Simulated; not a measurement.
# RbDy4C: one candidate of a structure search, part 2 of 3

The task: take a trial cell of RbDy4C to zero force and stress.

DFT PBE, scalar-relativistic, plane waves, PAW; 4f electrons in the core of a trivalent norm-conserving potential.

### 3 Coarse relaxation

Input file input.yaml:

```yaml
crystal:
  lattice:
    - [0.0, 4.27120432, 4.27120432]
    - [4.27120432, 0.0, 4.27120432]
    - [4.27120432, 4.27120432, 0.0]
  atoms:
    - { symbol: Rb, position: [0.75, 0.75, 0.75] }
    - { symbol: Dy, position: [0.37490763, 0.8752771, 0.37490763] }
    - { symbol: Dy, position: [0.37490763, 0.37490763, 0.37490763] }
    - { symbol: Dy, position: [0.8752771, 0.37490763, 0.37490763] }
    - { symbol: Dy, position: [0.37490763, 0.37490763, 0.8752771] }
    - { symbol: C, position: [0.0, 0.0, 0.0] }
basis:
  ecutwfc: 630
kpoints:
  mp_grid: { grid: [4, 4, 4] }
hamiltonian:
  xc: pbe
  pseudopotentials:
    kind: paw
    paw: { Dy: "pseudopotentials/pbe/nc/lanthanide_3plus/Dy.nc.paw" }
scf:
  occupations: { method: gaussian, width: 0.1 }
  lower_state_search: "off"
output:
  forces: true
  stress: true
  eigenvalues: true
relax:
  adjacent_minimum: "off"
  f_tol: 0.04
  max_steps: 70
  cell: { stress_tol: 0.4 }
```

Run with:

```bash
$ dft run input.yaml --threads 1 --pin off --max-ram 2560MiB --backend cpu --events-out ev --progress --plain --runs-dir out
```

Output:

```text
Warning: RAYON_NUM_THREADS=1 ignored (pool sized by the plan → 1); use --threads N
Dy: read from a norm-conserving record beside PAW files; such a site has no one-centre terms, and under a hybrid no exact exchange with its core (scaled_semilocal), whatever hamiltonian.pseudopotentials.frozen_core_exchange says
Engine: dft, x86_64-unknown-linux-gnu
Pseudopotentials: kind: paw
Pseudopotential: Rb, paw, valence charge 9, recommended cutoff 420 eV (normal), Rb.paw
Pseudopotential: Dy, nc, valence charge 11, recommended cutoff 625.861884 eV (normal), <dir>
Pseudopotential: C, paw, valence charge 4, recommended cutoff 420 eV (normal), C.paw
Functional definition: PBE
  parameter kappa = 0.804
  parameter beta = 0.06672455060314922
  exchange = pbe_x(kappa = kappa, mu = beta*pi^2/3)
  correlation = pbe_c(beta = beta)
Crystal: 6 atoms, lattice volume = 155.841 Å³
Basis set: ecut = 630 eV, 5601 PW (Γ), exchange–correlation on 100×100×100 points (8 copies of the dense FFT grid, shifted against one another)
Bands: 35, of which v1, the nominal top of the filled ones, is band 29 counted from 1 (28 counted from 0)
Symmetry: 24 space group operations
Space group: F-43m (ITA 216), of the structure as read, at distance tolerance 5.4e-5 Å
k-points: 8 of 64 (time reversal used)
Non-local potential: Rb, projectors of the file, l = 0: 3, l = 1: 2, l = 2: 2
Non-local potential: Dy, projectors of the file, l = 0: 2, l = 1: 2, l = 2: 2, l = 3: 1
Non-local potential: C, projectors of the file, l = 0: 2, l = 1: 2, l = 2: 1
PAW form: soft (Blöchl's): semilocal exchange-correlation on the pseudo side does not see the compensation charge
PAW one-centre angular grid: Rb, 110 points (default); XC on 64 Gauss nodes
PAW one-centre angular grid: C, 110 points (default); XC on 64 Gauss nodes
Initial density: superposition of atomic densities (chi_scale 0.1, normalization cell, long waves kept (reshape's long-wave potential 0.00 eV rms))
Initial wavefunctions: pseudopotential atomic-orbital guess
Functional: x = pbe(κ = 0.804, μ = 0.2195149727645171), c = pbe(β = 0.06672455060314922)
SCF iter   1: F=—  HF=-8236.837012 eV  |F-HF|=—  |Δ(HF+E_count)|=         —  Δρ=7.33e-2  dr2=2.70e1  ethr=3.10e-3  ⟨swp⟩=10.1  Hψ=1631  notcnv=0
preconditioner: auto → Kerker (q_TF=auto, 2.307 Å⁻¹)  [metal: Δε(μ)=0.054 eV  Ē_g=5.210 eV  σ=0.100 eV  W_gap=0.30  n_scr=26 (ndim 8)  ℏωp=14.3 eV  f_vac=0.000  D(μ)=14.37/eV (n_scr^D=168)]
SCF iter   2: F=—  HF=-8233.320937 eV  |F-HF|=—  |Δ(HF+E_count)|=    3.52e0  Δρ=2.73e-2  dr2=2.53e0  ethr=3.10e-3  ⟨swp⟩=5.8  Hψ=685  notcnv=0  defer=4
SCF iter   3: F=—  HF=-8232.925445 eV  |F-HF|=—  |Δ(HF+E_count)|=   3.95e-1  Δρ=1.38e-2  dr2=1.04e0  ethr=3.10e-3  ⟨swp⟩=3.6  Hψ=495  notcnv=0  defer=3
SCF iter   4: F=—  HF=-8232.676253 eV  |F-HF|=—  |Δ(HF+E_count)|=   2.49e-1  Δρ=5.48e-3  dr2=8.63e-2  ethr=1.82e-3  ⟨swp⟩=5.4  Hψ=631  notcnv=0  defer=3
SCF iter   5: F=—  HF=-8232.664136 eV  |F-HF|=—  |Δ(HF+E_count)|=   1.21e-2  Δρ=3.34e-3  dr2=2.94e-2  ethr=1.51e-4  ⟨swp⟩=3.5  Hψ=529  notcnv=0  defer=3
SCF iter   6: F=—  HF=-8232.660757 eV  |F-HF|=—  |Δ(HF+E_count)|=   3.38e-3  Δρ=1.28e-3  dr2=4.08e-3  ethr=5.16e-5  ⟨swp⟩=2.2  Hψ=426  notcnv=0  defer=3
SCF iter   7: F=—  HF=-8232.660248 eV  |F-HF|=—  |Δ(HF+E_count)|=   5.09e-4  Δρ=3.55e-4  dr2=2.72e-4  ethr=7.16e-6  ⟨swp⟩=2.6  Hψ=444  notcnv=0  defer=3
SCF iter   8: F=—  HF=-8232.660235 eV  |F-HF|=—  |Δ(HF+E_count)|=   1.31e-5  Δρ=1.01e-4  dr2=1.80e-5  ethr=4.77e-7  ⟨swp⟩=3.0  Hψ=455  notcnv=0  defer=3
SCF iter   9: F=—  HF=-8232.660144 eV  |F-HF|=—  |Δ(HF+E_count)|=   9.15e-5  Δρ=6.10e-5  dr2=8.09e-6  ethr=3.16e-8  ⟨swp⟩=3.2  Hψ=566  notcnv=0  defer=3
SCF iter  10: F=-8232.660142 eV  HF=-8232.660142 eV  |F-HF|=1.97e-8  |Δ(HF+E_count)|=   1.56e-6  Δρ=6.16e-6  dr2=6.99e-8  ethr=1.75e-10  ⟨swp⟩=16.4  Hψ=2222  notcnv=0
SCF 1 converged in 10 iterations: F = -8232.660142 eV  dr2 = 6.99e-8
relax step   1: F+E_penalty+E_count = -8232.66014229 eV  Δ(F+E_penalty+E_count) = +0.000e0 eV  max|allowed force component| = 4.117e-1 eV/Å  Δτ_max = 0.0000 Å  P = +7.349 GPa  Ω = 155.841 Å³  (10 SCF iters, dr2 threshold 1.00e-7 eV, accepted)
Crystal: 6 atoms, lattice volume = 179.766 Å³
Basis set: ecut = 630 eV, 6423 PW (Γ), exchange–correlation on 100×100×100 points (8 copies of the dense FFT grid, shifted against one another)
Initial density: handed on by an earlier stage of this run
Initial wavefunctions: those handed on with the density
SCF iter   1: F=—  HF=-8233.655798 eV  |F-HF|=—  |Δ(HF+E_count)|=         —  Δρ=1.87e-2  dr2=2.29e0  ethr=3.10e-3  ⟨swp⟩=12.5  Hψ=1784  notcnv=0
preconditioner: auto → Kerker (q_TF=auto, 2.253 Å⁻¹)  [metal: Δε(μ)=0.067 eV  Ē_g=5.708 eV  σ=0.100 eV  W_gap=0.34  n_scr=26 (ndim 8)  ℏωp=13.3 eV  f_vac=0.000  D(μ)=7.83/eV (n_scr^D=64)]
SCF iter   2: F=—  HF=-8233.408087 eV  |F-HF|=—  |Δ(HF+E_count)|=   2.48e-1  Δρ=1.16e-2  dr2=5.52e-1  ethr=3.10e-3  ⟨swp⟩=3.0  Hψ=409  notcnv=0  defer=3
SCF iter   3: F=—  HF=-8233.337990 eV  |F-HF|=—  |Δ(HF+E_count)|=   7.01e-2  Δρ=5.38e-3  dr2=2.40e-1  ethr=9.68e-4  ⟨swp⟩=3.0  Hψ=404  notcnv=0  defer=5
SCF iter   4: F=—  HF=-8233.286083 eV  |F-HF|=—  |Δ(HF+E_count)|=   5.19e-2  Δρ=1.75e-3  dr2=1.38e-2  ethr=4.21e-4  ⟨swp⟩=2.8  Hψ=486  notcnv=0  defer=6
SCF iter   5: F=—  HF=-8233.285551 eV  |F-HF|=—  |Δ(HF+E_count)|=   5.33e-4  Δρ=1.53e-3  dr2=8.80e-3  ethr=2.43e-5  ⟨swp⟩=3.5  Hψ=580  notcnv=0  defer=6
SCF iter   6: F=—  HF=-8233.284528 eV  |F-HF|=—  |Δ(HF+E_count)|=   1.02e-3  Δρ=1.65e-4  dr2=9.70e-5  ethr=1.54e-5  ⟨swp⟩=2.4  Hψ=346  notcnv=0  defer=6
SCF iter   7: F=—  HF=-8233.284412 eV  |F-HF|=—  |Δ(HF+E_count)|=   1.16e-4  Δρ=9.45e-5  dr2=3.61e-5  ethr=1.70e-7  ⟨swp⟩=3.2  Hψ=622  notcnv=0  defer=7
SCF iter   8: F=—  HF=-8233.284412 eV  |F-HF|=—  |Δ(HF+E_count)|=   5.24e-8  Δρ=6.61e-5  dr2=1.85e-5  ethr=6.34e-8  ⟨swp⟩=3.5  Hψ=506  notcnv=0  defer=7
SCF iter   9: F=—  HF=-8233.284411 eV  |F-HF|=—  |Δ(HF+E_count)|=   1.51e-6  Δρ=3.31e-5  dr2=4.72e-6  ethr=3.25e-8  ⟨swp⟩=2.0  Hψ=305  notcnv=0  defer=7
SCF iter  10: F=-8233.284410 eV  HF=-8233.284410 eV  |F-HF|=3.03e-7  |Δ(HF+E_count)|=   4.83e-7  Δρ=8.81e-6  dr2=3.42e-7  ethr=1.05e-9  ⟨swp⟩=17.4  Hψ=1828  notcnv=0
SCF 2 converged in 10 iterations: F = -8233.284410 eV  dr2 = 3.42e-7
relax step   2: F+E_penalty+E_count = -8233.28440996 eV  Δ(F+E_penalty+E_count) = -6.243e-1 eV  max|allowed force component| = 5.276e-1 eV/Å  Δτ_max = 0.0710 Å  P = +2.257 GPa  Ω = 179.766 Å³  energy of the carried Pulay correction = -1.111e-2 eV  (10 SCF iters, dr2 threshold 6.00e-7 eV, accepted)
Crystal: 6 atoms, lattice volume = 190.327 Å³
Basis set: ecut = 630 eV, 6855 PW (Γ), exchange–correlation on 100×100×100 points (8 copies of the dense FFT grid, shifted against one another)
iter 1 solved again at ethr=1.04e-3 eV; its pass at ethr=3.10e-3 eV (dr2=5.93e-1 eV) is discarded
SCF iter   1: F=—  HF=-8233.522287 eV  |F-HF|=—  |Δ(HF+E_count)|=         —  Δρ=9.11e-3  dr2=5.70e-1  ethr=1.04e-3  ⟨swp⟩=1.9  Hψ=1864  notcnv=0
preconditioner: auto → Kerker (q_TF=auto, 2.232 Å⁻¹)  [metal: Δε(μ)=0.071 eV  Ē_g=5.452 eV  σ=0.100 eV  W_gap=0.39  n_scr=26 (ndim 8)  ℏωp=12.9 eV  f_vac=0.000  D(μ)=8.16/eV (n_scr^D=64)]
SCF iter   2: F=—  HF=-8233.467319 eV  |F-HF|=—  |Δ(HF+E_count)|=   5.50e-2  Δρ=5.92e-3  dr2=1.58e-1  ethr=9.99e-4  ⟨swp⟩=3.2  Hψ=434  notcnv=0
SCF iter   3: F=—  HF=-8233.451257 eV  |F-HF|=—  |Δ(HF+E_count)|=   1.61e-2  Δρ=2.12e-3  dr2=4.14e-2  ethr=2.76e-4  ⟨swp⟩=2.0  Hψ=375  notcnv=0
SCF iter   4: F=—  HF=-8233.444608 eV  |F-HF|=—  |Δ(HF+E_count)|=   6.65e-3  Δρ=9.30e-4  dr2=8.57e-3  ethr=7.27e-5  ⟨swp⟩=1.8  Hψ=368  notcnv=0  defer=1
SCF iter   5: F=—  HF=-8233.443813 eV  |F-HF|=—  |Δ(HF+E_count)|=   7.95e-4  Δρ=2.24e-4  dr2=1.34e-4  ethr=1.50e-5  ⟨swp⟩=3.1  Hψ=499  notcnv=0  defer=1
SCF iter   6: F=—  HF=-8233.443714 eV  |F-HF|=—  |Δ(HF+E_count)|=   9.86e-5  Δρ=8.05e-5  dr2=5.36e-5  ethr=2.36e-7  ⟨swp⟩=3.4  Hψ=544  notcnv=0  defer=1
SCF iter   7: F=—  HF=-8233.443704 eV  |F-HF|=—  |Δ(HF+E_count)|=   9.80e-6  Δρ=2.71e-5  dr2=4.54e-6  ethr=9.41e-8  ⟨swp⟩=2.5  Hψ=402  notcnv=0  defer=1
SCF iter   8: F=-8233.443704 eV  HF=-8233.443704 eV  |F-HF|=2.13e-7  |Δ(HF+E_count)|=   7.05e-7  Δρ=7.45e-6  dr2=2.80e-7  ethr=1.05e-9  ⟨swp⟩=16.1  Hψ=2161  notcnv=0
SCF 3 converged in 8 iterations: F = -8233.443704 eV  dr2 = 2.80e-7
relax step   3: F+E_penalty+E_count = -8233.44370355 eV  Δ(F+E_penalty+E_count) = -1.593e-1 eV  max|allowed force component| = 1.673e-1 eV/Å  Δτ_max = 0.0307 Å  P = +0.464 GPa  Ω = 190.327 Å³  energy of the carried Pulay correction = -1.553e-2 eV  (8 SCF iters, dr2 threshold 6.00e-7 eV, accepted)
[... 12 lines left out ...]
relax step   4: F+E_penalty+E_count = -8233.45725458 eV  Δ(F+E_penalty+E_count) = -1.355e-2 eV  max|allowed force component| = 2.704e-2 eV/Å  Δτ_max = 0.0144 Å  P = +0.025 GPa  Ω = 193.327 Å³  energy of the carried Pulay correction = -1.673e-2 eV  (7 SCF iters, dr2 threshold 6.00e-7 eV, accepted)
[... 11 lines left out ...]
relax step   5: F+E_penalty+E_count = -8233.52709959 eV  Δ(F+E_penalty+E_count) = -6.985e-2 eV  max|allowed force component| = 2.781e-2 eV/Å  Δτ_max = 0.0000 Å  P = +0.572 GPa  Ω = 193.327 Å³  stress off target by 5.72e-1 GPa  SCF on the basis re-selected at this cell (its energy is not comparable with the rows above)  (6 SCF iters)
[... 13 lines left out ...]
relax step   6: F+E_penalty+E_count = -8233.53393098 eV  Δ(F+E_penalty+E_count) = -6.831e-3 eV  max|allowed force component| = 4.671e-3 eV/Å  Δτ_max = 0.0038 Å  P = +0.148 GPa  Ω = 196.975 Å³  energy of the carried Pulay correction = -1.608e-3 eV  (7 SCF iters, dr2 threshold 6.00e-7 eV, accepted)
iter 1 solved again at ethr=6.34e-6 eV; its pass at ethr=3.10e-3 eV (dr2=3.61e-3 eV) is discarded
SCF iter   1: F=—  HF=-8233.535819 eV  |F-HF|=—  |Δ(HF+E_count)|=         —  Δρ=4.76e-5  dr2=6.44e-7  ethr=6.34e-6  ⟨swp⟩=4.8  Hψ=2587  notcnv=0
eigensolver tolerance schedule: the retry pair's looser diagonalisation over-reported the residual by 5607.96 of it (diagonalisation noise at an unbounded share of the residual, at the tolerance the schedule requests for it); recorded, not acted on — ethr = c·dr2/N_el stays at c = 1.0e-1
preconditioner: auto → Kerker (q_TF=auto, 2.219 Å⁻¹)  [metal: Δε(μ)=0.032 eV  Ē_g=5.294 eV  σ=0.100 eV  W_gap=0.18  n_scr=26 (ndim 8)  ℏωp=12.7 eV  f_vac=0.000  D(μ)=8.27/eV (n_scr^D=64)]
SCF iter   2: F=—  HF=-8233.535738 eV  |F-HF|=—  |Δ(HF+E_count)|=   8.10e-5  Δρ=2.64e-5  dr2=4.75e-7  ethr=1.13e-9  ⟨swp⟩=6.8  Hψ=1041  notcnv=0
SCF iter   3: F=—  HF=-8233.535738 eV  |F-HF|=—  |Δ(HF+E_count)|=   2.53e-7  Δρ=1.28e-5  dr2=4.18e-7  ethr=8.34e-10  ⟨swp⟩=2.9  Hψ=375  notcnv=0
SCF iter   4: F=—  HF=-8233.535738 eV  |F-HF|=—  |Δ(HF+E_count)|=   6.65e-9  Δρ=2.16e-6  dr2=2.22e-8  ethr=7.33e-10  ⟨swp⟩=2.5  Hψ=400  notcnv=0
SCF iter   5: F=—  HF=-8233.535738 eV  |F-HF|=—  |Δ(HF+E_count)|=   2.47e-9  Δρ=1.10e-6  dr2=4.46e-9  ethr=3.89e-11  ⟨swp⟩=2.8  Hψ=507  notcnv=0
SCF iter   6: F=-8233.535738 eV  HF=-8233.535738 eV  |F-HF|=5.22e-10  |Δ(HF+E_count)|=  1.66e-10  Δρ=4.04e-7  dr2=6.20e-10  ethr=6.74e-12  ⟨swp⟩=13.5  Hψ=1586  notcnv=0
SCF 7 converged in 6 iterations: F = -8233.535738 eV  dr2 = 6.20e-10
relax step   7: F+E_penalty+E_count = -8233.53573844 eV  Δ(F+E_penalty+E_count) = -1.807e-3 eV  max|allowed force component| = 4.780e-3 eV/Å  Δτ_max = 0.0000 Å  P = +0.151 GPa  Ω = 196.975 Å³  stress off target by 1.51e-1 GPa  SCF on the basis re-selected at this cell (its energy is not comparable with the rows above)  (6 SCF iters)
basis re-selected at this cell: Δ(F+E_penalty+E_count) = -1.807e-3 eV, ΔP = +0.003 GPa vs the last step (what re-selecting the basis moved, of the pressure what is left beyond the Pulay correction that the steps carried, after the strain that the cell walked since its last selection, with what the two solves' SCF thresholds leave and, on support functions, any second-order correction that the steps lacked; it is no measure of the basis error at this ecutwfc). This SCF's stress stands 1.51e-1 GPa from its target on what of the cell is left free (relax.cell.stress_tol is 4.00e-1 GPa) and its largest allowed force component is 4.78e-3 eV/Å (relax.f_tol is 4.00e-2 eV/Å): within both
SCF converged after 6 iterations
Free energy (F): -8233.535738 eV
Harris-Foulkes:  -8233.535738 eV  (|F-HF|=5.22e-10)
Internal energy: -8233.494404 eV  (E = F + TS)
E sigma→0 (E₀):  -8233.515071 eV
Entropy (-TS):   -0.041335 eV (-6.889 meV/atom)
Fermi energy:    7.764211 eV
--- Per-component energies (eV) ---
  E_band       = -667.388166
  E_kinetic    = 1417.342426
  E_local      = -3341.653081  (includes V_loc(G=0)·N_el)
  E_nonlocal   = 297.867453
  E_hartree    = 995.127988
  E_xc         = -1362.226118
  E_vxc        = -990.136619  (∫ρ·V_xc dr)
  E_paw        = -2715.261802  (= ΣΔE_a)
  E_vpaw       = -41.064306  (= ΣTr[D̂ρ^β])
  E_aug_tail   = -0.000000  (compensation charges beyond the density's cutoff)
  E_ewald      = -3524.691268
  E_smearing   = -0.041335  (= −TS)
  E_closure    = 0.000000  (closes the sum)
  Σ components = -8233.535738   (vs F -8233.535738, Δ=0.00e0)
--- Forces (eV/Å), atoms counted from 1 ---
  atom   1  Rb    -0.00000000    -0.00000000    -0.00000000
  atom   2  Dy     0.00478018    -0.00478018     0.00478018
  atom   3  Dy    -0.00478018    -0.00478018    -0.00478018
  atom   4  Dy    -0.00478018     0.00478018     0.00478018
  atom   5  Dy     0.00478018     0.00478018    -0.00478018
  atom   6  C     -0.00000000    -0.00000000     0.00000000
  max |Σ_I F_I| component: 6.25e-17 eV/Å
--- Stress (GPa, compression-positive) ---
        0.151066      -0.000000      -0.000000
       -0.000000       0.151066       0.000000
       -0.000000       0.000000       0.151066
  P = ⅓ Tr σ = 0.1511 GPa (1.511 kbar)
--- Band table (eV; the first three rows and the last of 8) ---
  k-point 0: bands = ["-40.1476", "-40.0445", "-40.0445", "-40.0445", "-19.7317", "-16.5590", "-16.2064", "-16.2064", "-16.2064", "-16.0917", "-16.0917", "-15.6873", "-15.6873", "-15.6873", "-15.3777", "-15.3777", "-15.3777", "-3.9442", "-3.9442", "-3.9442", "-0.3372", "3.7616", "6.3381", "6.3986", "6.3986", "6.3986", "6.5789", "6.5789", "6.5789", "7.9493", "7.9493", "8.8354", "8.8354", "8.8354", "10.4617"]
  k-point 1: bands = ["-40.1372", "-40.0551", "-40.0445", "-40.0445", "-19.7322", "-16.4686", "-16.1705", "-16.1705", "-16.1659", "-16.0594", "-16.0594", "-15.7459", "-15.7459", "-15.6872", "-15.5320", "-15.3948", "-15.3948", "-3.9545", "-3.9426", "-3.9426", "-0.2952", "4.0809", "6.1843", "6.4534", "6.5060", "6.5060", "6.8939", "6.8939", "7.3433", "8.1340", "8.1340", "8.4701", "8.6852", "8.6852", "9.7175"]
  k-point 2: bands = ["-40.1230", "-40.0696", "-40.0445", "-40.0445", "-19.7326", "-16.3848", "-16.1494", "-16.1494", "-16.0155", "-15.9489", "-15.9489", "-15.8708", "-15.8708", "-15.7896", "-15.6872", "-15.4090", "-15.4090", "-3.9641", "-3.9409", "-3.9409", "-0.2592", "4.4805", "6.1999", "6.6522", "6.6522", "6.9908", "7.2151", "7.2151", "7.3762", "8.4136", "8.4136", "8.5316", "8.6082", "8.8471", "8.8471"]
  k-point 7: bands = ["-40.1045", "-40.0882", "-40.0446", "-40.0446", "-19.7330", "-16.1936", "-16.1529", "-16.1018", "-16.0880", "-15.9573", "-15.9421", "-15.8966", "-15.8709", "-15.7647", "-15.7520", "-15.4703", "-15.4689", "-3.9540", "-3.9484", "-3.9457", "-0.2430", "5.3954", "5.5694", "6.2437", "7.1445", "7.2072", "7.3938", "7.6777", "7.7822", "7.9209", "8.3452", "8.3699", "8.6009", "8.6949", "8.9205"]
--- Relaxed structure (5 steps of the walk, 5 accepted, 2 SCFs on fresh bases) ---
  F+E_penalty+E_count = -8233.53573844 eV   max|allowed force component| = 4.780e-3 eV/Å   (the final SCF, on the basis selected at the relaxed cell)
  cell:  # Å, volume = 196.9750 Å³
    - [2.9043620587504864e-33, 4.618068260786178, 4.6180682607861785]
    - [4.618068260786178, 2.22922526439182e-34, 4.6180682607861785]
    - [4.618068260786178, 4.618068260786178, 1.9043952972947266e-33]
  atoms:
    - { symbol: Rb, position: [0.7500000000000002, 0.7500000000000002, 0.75] }
    - { symbol: Dy, position: [0.3734069464394475, 0.879779160681658, 0.3734069464394475] }
    - { symbol: Dy, position: [0.37340694643944755, 0.37340694643944755, 0.37340694643944744] }
    - { symbol: Dy, position: [0.879779160681658, 0.3734069464394475, 0.3734069464394475] }
    - { symbol: Dy, position: [0.37340694643944755, 0.37340694643944755, 0.8797791606816578] }
    - { symbol: C, position: [3.0711601455552856e-17, 2.9357788536907637e-17, 2.991623636584878e-17] }
```

It took 78 s on 1 thread of Intel Xeon at 2.70GHz, shared host; peak memory 0.5 GiB.

The steps of the relaxation:

| step | energy from step 1 (eV/cell) | largest force component (eV/Å) | pressure (GPa) | volume (Å³) |
| --- | --- | --- | --- | --- |
| 1 | 0.0000 | 0.4117 | 7.35 | 155.84 |
| 2 | -0.6243 | 0.5276 | 2.26 | 179.77 |
| 3 | -0.7836 | 0.1673 | 0.46 | 190.33 |
| 4 | -0.7971 | 0.0270 | 0.02 | 193.33 |
| 5 | -0.8670 | 0.0278 | 0.57 | 193.33 |
| 6 | -0.8738 | 0.0047 | 0.15 | 196.97 |
| 7 | -0.8756 | 0.0048 | 0.15 | 196.97 |

Step 1 is the start. Steps 5, 7 each repeat the geometry before them on a plane-wave basis chosen anew, so the energy can jump there without any move.

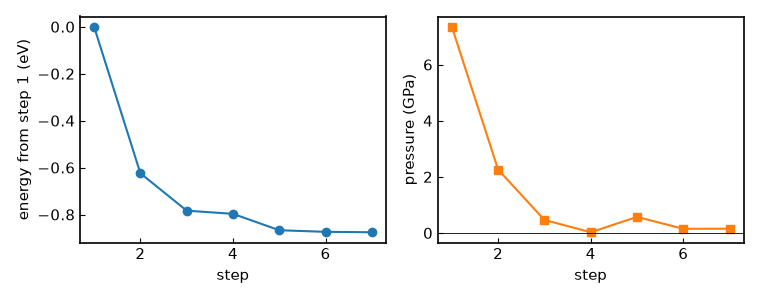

Energy and pressure along the relaxation.

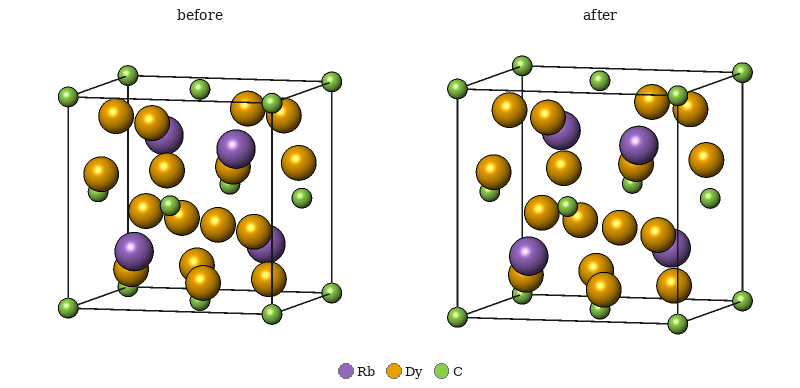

Before and after, at one scale.

Lengths and angles in the start's conventional setting:

|  | before | after | change |
| --- | --- | --- | --- |
| a (Å) | 8.542 | 9.236 | +8.1 % |
| b (Å) | 8.542 | 9.236 | +8.1 % |
| c (Å) | 8.542 | 9.236 | +8.1 % |
| volume (Å³/atom) | 25.97 | 32.83 | +26.4 % |
| shortest distance (Å) | 3.018 | 3.224 | +6.8 % |
| space group (0.01 Å) | F-43m | F-43m | same |

The run keeps the 24 symmetry operations of the start, so it could not have lowered the symmetry.

[end of part 2 of 3]
